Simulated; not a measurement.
Geometry relaxation of Si$_{16}$CO$_{31}$ (part 1 of 3)

System: Si$_{16}$CO$_{31}$ (defect cell, 48 atoms in the cell).
Method: DFT PBE, scalar-relativistic, plane waves, PAW, spin-polarised.

The structure derives from an entry of the Crystallography Open Database.

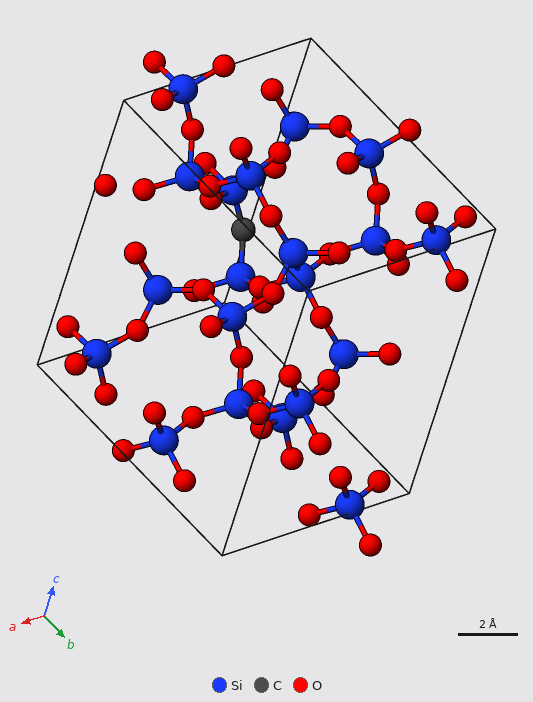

The starting structure (ball-and-stick view of the cell of the calculation, seen at an oblique angle; bonded neighbours outside the cell are drawn too). An atom can appear more than once, as a periodic image. Near neighbours in the periodic cell (some may lie outside the picture): Si has 4 O at 1.57 to 1.64 Å; Si has 1 C at 1.58 to 1.63 Å and 3 O at 1.59 to 1.66 Å; C has 2 Si at 1.58 to 1.63 Å; O has 2 Si at 1.57 to 1.66 Å.

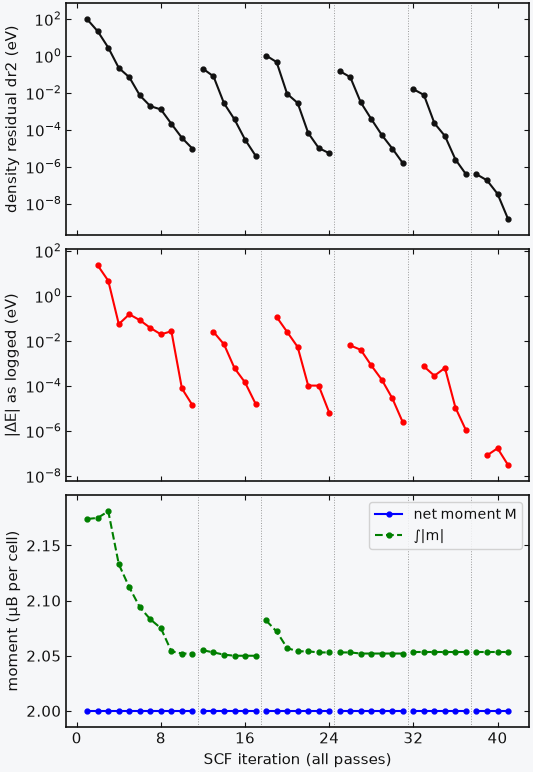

Convergence of the self-consistent field: density residual dr2, size of the energy change and magnetic moment against the SCF iteration. The dotted lines part the SCF passes of the relaxation: geometry steps, rejected trials and re-solves on a re-selected basis. The 6 passes take 4 to 11 iterations each, 41 in all. The net moment stays at 2.0 μB per cell.

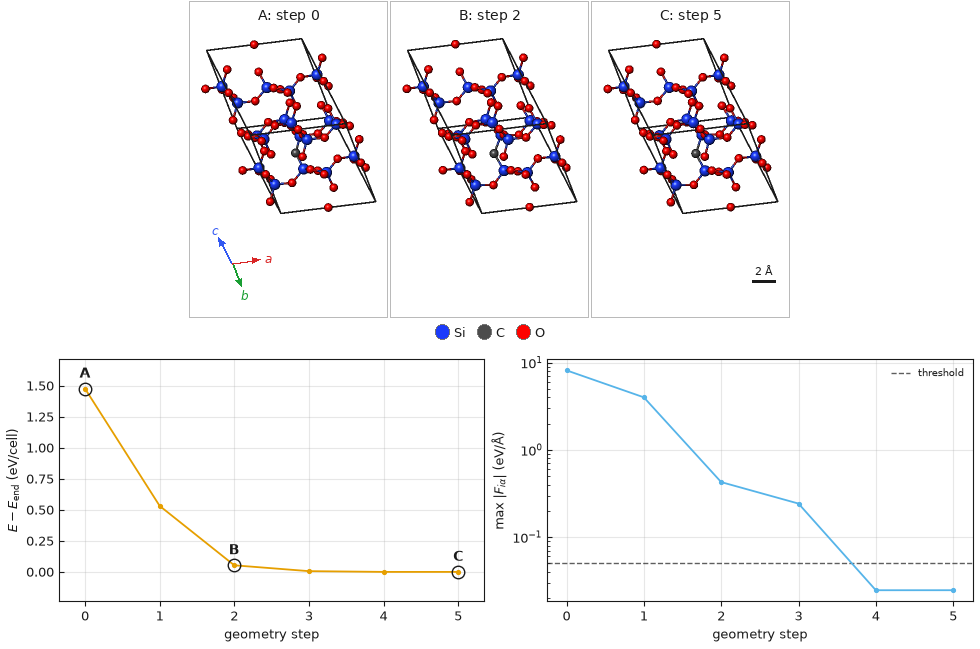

Frames of the relaxation (ball-and-stick view of the cell of the calculation (origin shifted), with bonded neighbours outside it, seen at an oblique angle) above the curves, on which the letters mark them (the first geometry is step 0 here and step 1 in the log).

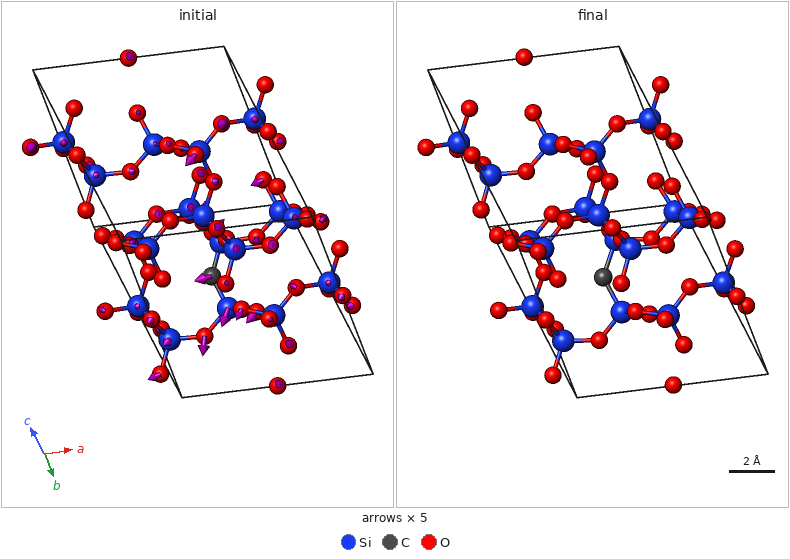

Before (left) and after (right) the relaxation, at one scale (ball-and-stick view of the cell of the calculation (origin shifted), with bonded neighbours outside it, seen at an oblique angle). The pink arrows give the displacements, magnified 5 times. Over 5 geometry steps the energy falls by 1.476 eV per cell of the calculation. The largest force component goes from 8.2 to 0.025 eV/Å. The largest moves, 0.20 Å, are those of Si9 and O22. Largest moves by element: O 0.20 Å, Si 0.19 Å, C 0.17 Å. The cell doesn't change. Distances before and after: Si15–C17 1.578 → 1.796 Å, Si9–C17 1.632 → 1.795 Å, Si11–O43 1.570 → 1.625 Å, Si15–O22 1.588 → 1.635 Å. Among the angles that change: Si11–O43–Si15 140.8° → 131.3°, Si11–O19–Si13 137.7° → 131.5°, Si9–O41–Si13 135.4° → 129.8°. (Atoms are counted from 1 in the order of the input.)

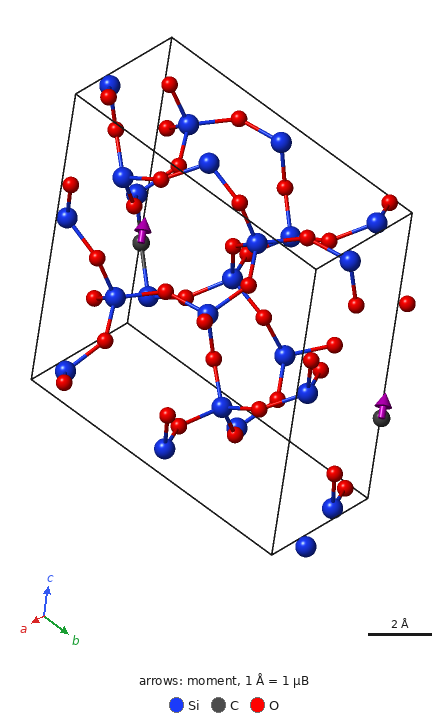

Magnetic moments of the sites as pink arrows (ball-and-stick view of the cell of the calculation, seen slightly off an axis); small moments hardly show. The run is collinear, so the axis drawn is arbitrary. Site moments: C17 (0.86 μB). They are counted near the atoms and needn't add up to the moment of the cell. Atoms are counted from 1 in the order of the input.

These pictures come from the run below.

## The input
```yaml
crystal:
  lattice:
    - [-4.9329, 4.9329, 6.4645]
    - [4.9329, -4.9329, 6.4645]
    - [4.9329, 4.9329, -6.4645]
  atoms:
    - { symbol: Si, position: [0.658853, 0.158852, 0.317705] }
    - { symbol: Si, position: [0.158852, 0.658853, 0.317705] }
    - { symbol: Si, position: [0.158852, 0.158852, 0.817705] }
    - { symbol: Si, position: [0.658853, 0.658853, 0.817705] }
    - { symbol: Si, position: [0.783853, 0.466148, 0.0] }
    - { symbol: Si, position: [0.283852, 0.966147, 0.0] }
    - { symbol: Si, position: [0.283852, 0.466148, 0.5] }
    - { symbol: Si, position: [0.783853, 0.966147, 0.5] }
    - { symbol: Si, position: [0.0888006392, 0.0908180965, 0.1839382782], spin: 0.5 }
    - { symbol: Si, position: [0.591148, 0.591148, 0.182295] }
    - { symbol: Si, position: [0.591148, 0.091148, 0.682295] }
    - { symbol: Si, position: [0.091148, 0.591148, 0.682295] }
    - { symbol: Si, position: [0.716147, 0.033853, 0.0] }
    - { symbol: Si, position: [0.216148, 0.533853, 0.0] }
    - { symbol: Si, position: [0.2138484417, 0.0301135868, 0.496680175], spin: 0.5 }
    - { symbol: Si, position: [0.716147, 0.533853, 0.5] }
    - { symbol: C, position: [0.0848780503, 0.037146421, 0.3224981481], spin: 0.5 }
    - { symbol: O, position: [0.58325, 0.535135, 0.316455] }
    - { symbol: O, position: [0.58325, 0.035135, 0.816455] }
    - { symbol: O, position: [0.08325, 0.535135, 0.816455] }
    - { symbol: O, position: [0.660135, 0.34368, 0.451885] }
    - { symbol: O, position: [0.159849904, 0.845130854, 0.4528733359], spin: 0.5 }
    - { symbol: O, position: [0.160135, 0.34368, 0.951885] }
    - { symbol: O, position: [0.660135, 0.84368, 0.951885] }
    - { symbol: O, position: [0.46868, 0.016795, 0.183545] }
    - { symbol: O, position: [0.96868, 0.516795, 0.183545] }
    - { symbol: O, position: [0.96868, 0.016795, 0.683545] }
    - { symbol: O, position: [0.46868, 0.516795, 0.683545] }
    - { symbol: O, position: [0.641795, 0.45825, 0.048115] }
    - { symbol: O, position: [0.1388276187, 0.9553580719, 0.0462655241], spin: 0.5 }
    - { symbol: O, position: [0.141795, 0.45825, 0.548115] }
    - { symbol: O, position: [0.641795, 0.95825, 0.548115] }
    - { symbol: O, position: [0.79175, 0.108205, 0.451885] }
    - { symbol: O, position: [0.29175, 0.608205, 0.451885] }
    - { symbol: O, position: [0.29175, 0.108205, 0.951885] }
    - { symbol: O, position: [0.79175, 0.608205, 0.951885] }
    - { symbol: O, position: [0.714865, 0.16675, 0.183545] }
    - { symbol: O, position: [0.214865, 0.66675, 0.183545] }
    - { symbol: O, position: [0.2115679835, 0.1677973148, 0.6824671608], spin: 0.5 }
    - { symbol: O, position: [0.714865, 0.66675, 0.683545] }
    - { symbol: O, position: [0.9021278008, 0.0889213144, 0.043746026], spin: 0.5 }
    - { symbol: O, position: [0.40632, 0.589865, 0.048115] }
    - { symbol: O, position: [0.4097453326, 0.0846582361, 0.5506086461], spin: 0.5 }
    - { symbol: O, position: [0.90632, 0.589865, 0.548115] }
    - { symbol: O, position: [0.2389129037, 0.2830674772, 0.3196673856], spin: 0.5 }
    - { symbol: O, position: [0.733205, 0.78132, 0.316455] }
    - { symbol: O, position: [0.733205, 0.28132, 0.816455] }
    - { symbol: O, position: [0.233205, 0.78132, 0.816455] }
magnetization:
  spin_polarized: true
basis:
  ecutwfc: 420
  fft_grid_basis: typed
kpoints:
  mp_grid: { grid: [2, 2, 2] }
hamiltonian:
  xc: pbe
  pseudopotentials: { kind: paw }
scf:
  occupations: { method: gaussian, width: 0.05 }
output:
  forces: true
  stress: false
  eigenvalues: false
  bader: false
  write_density: false
  volumetric_format: npy
  populations: true
relax:
  adjacent_minimum: "off"
  max_steps: 30
  f_tol: 0.05
```

Launch command:
```bash
dft run input.yaml --threads 4 --pin off --max-ram 10240MiB --backend cpu --events-out ev --progress --plain --runs-dir out
```

## The program's output
```
settings of this run that can trade accuracy for cost: output.eigenvalues: false. Do not mix this run's numbers with those of runs without the same settings; the input reference describes each key
Engine: dft, aarch64-unknown-linux-gnu
Pseudopotentials: kind: paw
Pseudopotential: Si, paw, valence charge 4, recommended cutoff 420 eV (normal), Si.paw
Pseudopotential: C, paw, valence charge 4, recommended cutoff 420 eV (normal), C.paw
Pseudopotential: O, paw, valence charge 6, recommended cutoff 420 eV (normal), O.paw
Functional definition: PBE
  parameter kappa = 0.804
  parameter beta = 0.06672455060314922
  exchange = pbe_x(kappa = kappa, mu = beta*pi^2/3)
  correlation = pbe_c(beta = beta)
Crystal: 48 atoms, lattice volume = 629.216 Å³
Basis set: ecut = 420 eV, 12345 PW (Γ), exchange–correlation on 128×128×128 points (8 copies of the dense FFT grid, shifted against one another)
Bands: 178, of which v1, the nominal top of the filled ones, is band 127 counted from 1 (126 counted from 0)
Symmetry: 1 space group operations
Space group: P1 (ITA 1), of the structure as read, at distance tolerance 8.6e-5 Å
Magnetic group: BNS 1.1 (UNI 1), of the structure as read, at distance tolerance 8.6e-5 Å
k-points: 8
Non-local potential: Si, projectors of the file, l = 0: 2, l = 1: 2, l = 2: 2
Non-local potential: C, projectors of the file, l = 0: 2, l = 1: 2, l = 2: 1
Non-local potential: O, projectors of the file, l = 0: 2, l = 1: 2, l = 2: 1
PAW form: soft (Blöchl's): semilocal exchange-correlation on the pseudo side does not see the compensation charge
PAW one-centre angular grid: Si, 110 points (default); XC on 64 Gauss nodes
PAW one-centre angular grid: C, 110 points (default); XC on 64 Gauss nodes
PAW one-centre angular grid: O, 110 points (default); XC on 64 Gauss nodes
Initial density: superposition of atomic densities (chi_scale 0.1, normalization cell, long waves kept (reshape's long-wave potential 0.21 eV rms))
Starting moments: Σ|m| = 4.5 μB on 9 of 48 sites
Initial wavefunctions: pseudopotential atomic-orbital guess
Functional: x = pbe(κ = 0.804, μ = 0.2195149727645171), c = pbe(β = 0.06672455060314922)
SCF iter   1: F=—  HF=-28087.414235 eV  |F-HF|=—  |Δ(HF+E_count)|=         —  Δρ=6.65e-2 (↑6.23e-2 ↓6.65e-2)  dr2=9.45e1  dr2_m=1.10e0  M=2.000 μB ∫|m|=2.174 μB  β_m=0.30  ethr=3.10e-3  ⟨swp⟩=6.3  Hψ=12725  notcnv=0  defer=182
preconditioner: auto → Resta (q_TF=auto, 2.345 Å⁻¹)  ε∞=2.8  [insulator: Δε(μ)=0.291 eV  Ē_g=17.789 eV  σ=0.050 eV  W_gap=1.00  n_scr=136 (ndim 8)  ℏωp=23.6 eV  f_vac=0.035  D(μ)=0.00/eV (n_scr^D=0)  ε∞_Penn≈2.8]
spin=Collinear: Resta preconditioning applied to the charge; magnetization (m = ρ↑ − ρ↓) channel mixes plain (no charge-response kernel on spin).
SCF iter   2: F=—  HF=-28065.058881 eV  |F-HF|=—  |Δ(HF+E_count)|=    2.24e1  Δρ=3.40e-2 (↑3.00e-2 ↓3.40e-2)  dr2=2.13e1  dr2_m=7.92e-1  M=2.000 μB ∫|m|=2.175 μB  β_m=0.30  ethr=3.10e-3  ⟨swp⟩=3.0  Hψ=5523  notcnv=0  defer=692
SCF iter   3: F=—  HF=-28060.414382 eV  |F-HF|=—  |Δ(HF+E_count)|=    4.64e0  Δρ=1.79e-2 (↑1.79e-2 ↓1.76e-2)  dr2=2.78e0  dr2_m=4.39e-1  M=2.000 μB ∫|m|=2.181 μB  β_m=0.30  ethr=3.10e-3  ⟨swp⟩=3.0  Hψ=4764  notcnv=0  defer=693
SCF iter   4: F=—  HF=-28060.469591 eV  |F-HF|=—  |Δ(HF+E_count)|=   5.52e-2  Δρ=7.76e-3 (↑7.36e-3 ↓7.76e-3)  dr2=2.20e-1  dr2_m=2.58e-1  M=2.000 μB ∫|m|=2.133 μB  β_m=0.30  ethr=1.09e-3  ⟨swp⟩=2.4  Hψ=4346  notcnv=0  defer=723
SCF iter   5: F=—  HF=-28060.620304 eV  |F-HF|=—  |Δ(HF+E_count)|=   1.51e-1  Δρ=5.42e-3 (↑5.12e-3 ↓5.42e-3)  dr2=6.93e-2  dr2_m=1.46e-1  M=2.000 μB ∫|m|=2.112 μB  β_m=0.30  ethr=8.65e-5  ⟨swp⟩=2.0  Hψ=3576  notcnv=0  defer=724
SCF iter   6: F=—  HF=-28060.702661 eV  |F-HF|=—  |Δ(HF+E_count)|=   8.24e-2  Δρ=4.08e-3 (↑4.08e-3 ↓3.59e-3)  dr2=7.20e-3  dr2_m=8.28e-2  M=2.000 μB ∫|m|=2.094 μB  β_m=0.30  ethr=2.73e-5  ⟨swp⟩=2.5  Hψ=3775  notcnv=0  defer=724
SCF iter   7: F=—  HF=-28060.740123 eV  |F-HF|=—  |Δ(HF+E_count)|=   3.75e-2  Δρ=2.90e-3 (↑2.86e-3 ↓2.90e-3)  dr2=1.88e-3  dr2_m=4.72e-2  M=2.000 μB ∫|m|=2.083 μB  β_m=0.30  ethr=2.84e-6  ⟨swp⟩=2.0  Hψ=4751  notcnv=0  defer=724
Mixer restart at iter 7: flushing history
spin-set hold released at iteration 7 (site moments contracting): the magnetisation degrees of freedom join the quasi-Newton model from the next iteration; the mixer history was flushed
SCF iter   8: F=—  HF=-28060.759509 eV  |F-HF|=—  |Δ(HF+E_count)|=   1.94e-2  Δρ=2.19e-3 (↑2.15e-3 ↓2.19e-3)  dr2=1.25e-3  dr2_m=2.70e-2  M=2.000 μB ∫|m|=2.075 μB  β_m=0.65  ethr=7.41e-7  ⟨swp⟩=3.0  Hψ=3936  notcnv=0  defer=724
SCF iter   9: F=—  HF=-28060.786069 eV  |F-HF|=—  |Δ(HF+E_count)|=   2.66e-2  Δρ=1.56e-4 (↑1.56e-4 ↓1.13e-4)  dr2=2.07e-4  dr2_m=6.77e-5  M=2.000 μB ∫|m|=2.054 μB  β_m=0.73  ethr=4.92e-7  ⟨swp⟩=4.0  Hψ=5763  notcnv=0  defer=724
SCF iter  10: F=—  HF=-28060.786145 eV  |F-HF|=—  |Δ(HF+E_count)|=   7.63e-5  Δρ=5.09e-5 (↑5.09e-5 ↓4.65e-5)  dr2=3.60e-5  dr2_m=5.98e-6  M=2.000 μB ∫|m|=2.052 μB  β_m=0.79  ethr=2.46e-8  ⟨swp⟩=3.0  Hψ=8880  notcnv=0
SCF iter  11: F=-28060.786154 eV  HF=-28060.786159 eV  |F-HF|=5.29e-6  |Δ(HF+E_count)|=   1.38e-5  Δρ=2.39e-5 (↑2.39e-5 ↓2.19e-5)  dr2=9.38e-6  dr2_m=2.43e-7  M=2.000 μB ∫|m|=2.052 μB  ethr=1.42e-8  ⟨swp⟩=4.0  Hψ=7243  notcnv=0
SCF 1 converged in 11 iterations: F = -28060.786154 eV  dr2 = 9.38e-6
  greatest PAW one-centre occupation: 0.866 electrons in one spin orbital (limit 2), on the O atom at site 42 (counted from 0), in its partial waves of l = 0
relax step   1: F+E_penalty+E_count = -28060.78615365 eV  Δ(F+E_penalty+E_count) = +0.000e0 eV  max|allowed force component| = 8.162e0 eV/Å  Δτ_max = 0.0000 Å  (11 SCF iters, dr2 threshold 6.25e-5 eV, accepted)
Initial density: handed on by an earlier stage of this run
Starting moments: Σ|m| = 4.5 μB on 9 of 48 sites; this step starts from the density that it was given
Initial wavefunctions: those handed on with the density
iter 1 solved again at ethr=7.52e-5 eV; its pass at ethr=3.10e-3 eV (dr2=1.91e-1 eV) is discarded
```

Cost: the run behind this (48 atoms in its input) needed 5.4 min (wall time) on 4 threads of Arm Neoverse N1, with a peak memory of 3.1 GiB. The host was shared with other jobs. The program was a development build.
